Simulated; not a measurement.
# W: the cost of one run

Program: an electronic-structure code. Level of theory: DFT PBE, scalar-relativistic, plane waves, PAW. These are calculated values, not measurements.

3 further runs of the same task are left out: 3 set aside as unsound or not needed.

### 1 The structure to begin with

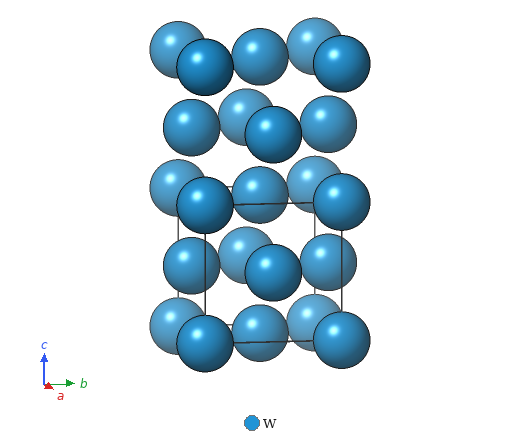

The starting structure, seen slightly off an axis (tungsten blue). 1×1×2 cells are drawn. Atoms on the faces are drawn again on the opposite ones. The cell drawn here is the conventional one.

As a file:

```cif
data_structure
_symmetry_space_group_name_H-M 'Fm-3m'
_symmetry_Int_Tables_number 225
_cell_length_a 4.0389
_cell_length_b 4.0389
_cell_length_c 4.0389
_cell_angle_alpha 90.000
_cell_angle_beta 90.000
_cell_angle_gamma 90.000
_cell_volume 65.89
loop_
_atom_site_label
_atom_site_type_symbol
_atom_site_symmetry_multiplicity
_atom_site_Wyckoff_symbol
_atom_site_fract_x
_atom_site_fract_y
_atom_site_fract_z
_atom_site_occupancy
W1 W 4 a 0.00000 0.00000 0.00000 1
```

It is the result of an earlier relaxation at this level (volume 16.47 Å³/atom; gap on the mesh: none (metal)).

### 2 Phonons at rest

Input file input.yaml:

```yaml
crystal:
  lattice:
    - [0.0, 2.0194583322, 2.0194583322]
    - [2.0194583322, 0.0, 2.0194583322]
    - [2.0194583322, 2.0194583322, 0.0]
  atoms:
    - { symbol: W, position: [0.0, 0.0, 0.0] }
basis:
  ecutwfc: 420
kpoints:
  mp_grid: { grid: [20, 20, 20] }
hamiltonian:
  xc: pbe
scf:
  occupations: { method: fermi_dirac, width: 0.15 }
output:
  eigenvalues: true
phonons:
  method: dfpt
  eigenvectors: true
  qmesh: [2, 2, 2]
  temperatures: { t_max: 1000, t_step: 100 }
  qpath:
    path:
      - [[0.0, 0.0, 0.0], [0.5, 0.0, 0.5], [0.625, 0.25, 0.625]]
      - [[0.375, 0.375, 0.75], [0.0, 0.0, 0.0], [0.5, 0.5, 0.5], [0.5, 0.25, 0.75], [0.5, 0.0, 0.5]]
    npoints: 8
```

The run is started by

```sh
$ dft run input.yaml --threads 1 --pin off --max-ram 3072MiB --backend cpu --events-out ev --progress --plain --runs-dir out
```

Q: Estimate wall time and peak memory on 1 thread of Intel Xeon Platinum 8488C (Sapphire Rapids), shared host.

About 62 s, with a peak of 1.2 GiB.
